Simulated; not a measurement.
# Magnons of K₂NiF₄

K₂NiF₄ (space group I4/mmm, No. 139), a = 4.006 Å and c = 13.076 Å. Magnons computed with PBEsol with a Hubbard term (U − J = 6.0 eV on Ni, a chosen value on which the result depends), from exchange couplings between the atomic moments.

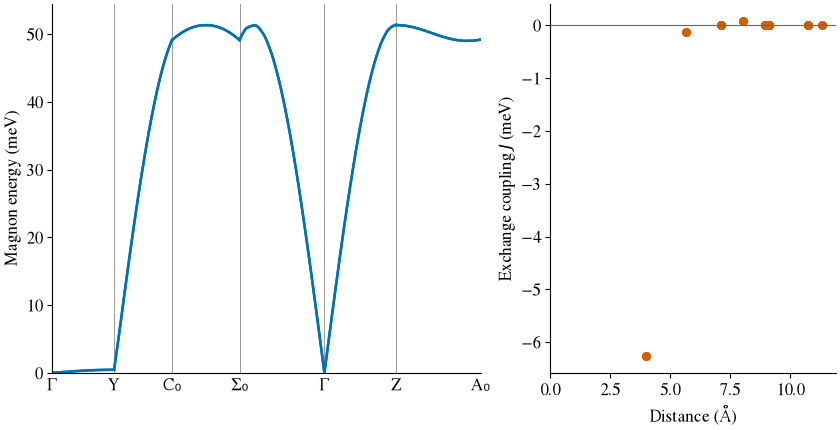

The order computed is antiferromagnetic, with moments of 1.71 μB on Ni. It is the lowest of the few orders that were tried for this material, which needn't be the order found in nature. Two branches, one for each magnetic atom of the cell and coinciding, reach up to 51.4 meV, at Z. From Γ towards Y the energy starts out roughly in proportion to the wavevector, as it should in an antiferromagnet. The right-hand panel shows the strongest couplings. The largest, −6.3 meV between Ni atoms 4.01 Å apart, favours antiparallel moments. Energies are minus the sum of J e·e′ over all pairs, each counted twice, with unit vectors e. The energy of a magnon is set by couplings divided by the moment that turns. Here that is 2.0 μB an atom, more than the 1.7 μB inside the region counted as the atom: part of the spin density lies outside it. The path runs in the Brillouin zone of the magnetic cell, which is smaller than that of the crystal. Spin–orbit coupling, which would open a small gap at Γ, is left out.

Cost of the run (SCF, exchange couplings and bands, from a saved state, PBEsol+U, spin-polarised, K2NiF4, 14 atoms, k-mesh 12×12×6, cutoff 420 eV): 87 min of wall time on 8 threads of Intel Xeon at 2.70GHz, shared host. The earlier runs whose files it reads are not counted.
